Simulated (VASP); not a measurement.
# Density of states of PbS

PbS in the orthorhombic space group Cmcm; a = 4.153 Å, b = 11.893 Å and c = 4.262 Å. Calculated in VASP with the SCAN functional (9 × 8 × 9 k-points). The curves are smoothed (Gaussian, σ = 0.1 eV). Projections count the spheres around the atoms, so they don't add up to the total; percentages are shares of the projected part. Zero is the top of the valence band.

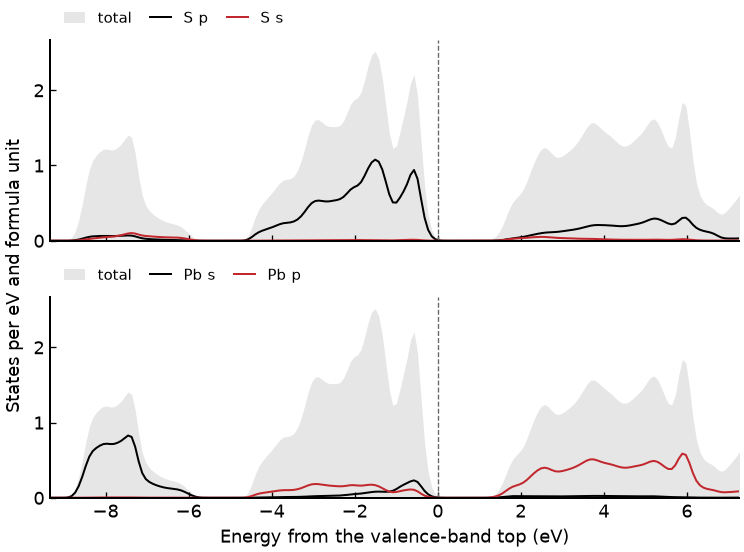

## Questions

1. What are the highest filled states made of?
2. Which shell gives the states between −8.7 and −5.8 eV, and how many electrons per formula unit do they hold?
3. Where in the plot is the highest peak of filled states, and what makes it?

## Answers

1. Mainly S p (70 %) with Pb s (18 %), counted over the uppermost 1 eV.
2. Mostly Pb s (82 %); 2 electrons.
3. Near −1.5 eV; mainly S p (79 %) with Pb p (12 %).

SCAN as a rule gives too small a gap. Spin–orbit coupling is left out. It splits the 6p states of Pb by over 1 eV, which narrows such gaps, often by several tenths of an eV.

The run (VASP, SCF and DOS, SCAN, PbS, 4 atoms, k-mesh 9×8×9, cutoff 400 eV) took 2.6 min on 4 MPI ranks of Intel Xeon 6975P-C (Granite Rapids), shared host.
